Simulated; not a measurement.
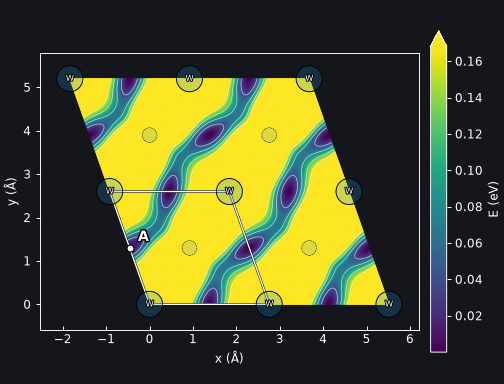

F on a W(110) slab cut from the Im-3m phase, its upper half relaxed before the scan (12 atoms of substrate and one adsorbate in a 2 × 2 cell). F is moved over the surface cell; relaxed at each place: the height of the adsorbate's atoms; substrate rigid; the origin of the map has the adsorbate above W9. Places are given modulo a cell vector. The map is drawn in real space over the plane of the surface. Grid: 6 × 6 points; 13 points were computed and 23 follow by symmetry. Places are given in fractions of the 1 × 1 surface cell. Energies: eV, counted from the lowest grid point. The runs have no spin polarisation; a magnetic state may lie lower. Level of theory: DFT PBE, scalar-relativistic, plane waves, PAW. Settings: cutoff 420 eV, k-mesh 5×5×1, gaussian smearing 0.1 eV, no spin polarisation.

In the figure: a smooth colour map with a few white contour lines, labelled circles for the atoms of the top layer and small ones for the second layer, the outline of one cell of the 2 × 2 shown, one colour for all values above the top of the scale, the point A. Between grid points the surface is interpolated.

Find the lowest pass out of the well at A.

Answer. The easiest path leads from the well at a bridge site between two W atoms, (0/6, 3/6) of the cell vectors to a well of about the same depth at a bridge site between two W atoms, (3/6, 0/6) of the cell vectors. Its highest point lies about 0.067 eV above the bottom of the first well on the interpolated surface, at about (0.30, 0.70) of the cell vectors. This is the barrier on the constrained surface; relaxing the other coordinates would change it. Long-range motion along the hardest cell direction needs about 0.29 eV, so the motion is anisotropic.

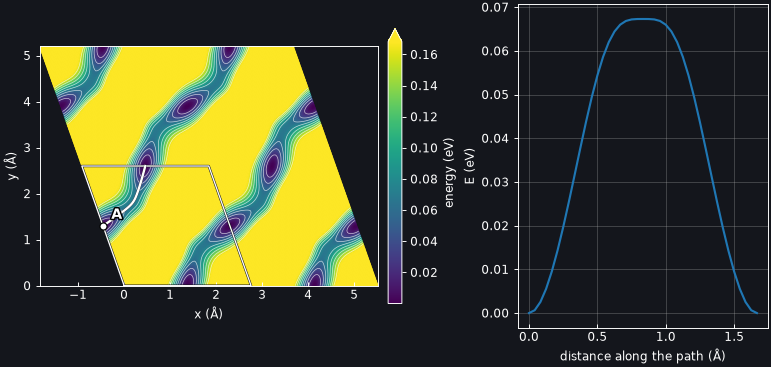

The picture shows a smooth colour map with a few white contour lines, a line along the lowest path, the outline of one cell of the 2 × 2 shown, one colour for all values above the top of the scale, the energy along the path at the right. Between grid points the surface is interpolated.

PAW datasets: the set soft_1.

The run behind this (13 atoms in its input) took 5.9 min (wall time) on 4 threads of Intel Xeon 6975P-C (Granite Rapids). Launch command: `dft run input.yaml --threads 4 --pin off --max-ram 12288MiB --backend cpu --events-out ev --progress --plain --runs-dir out`. The host was shared with other jobs. The program was a development build.
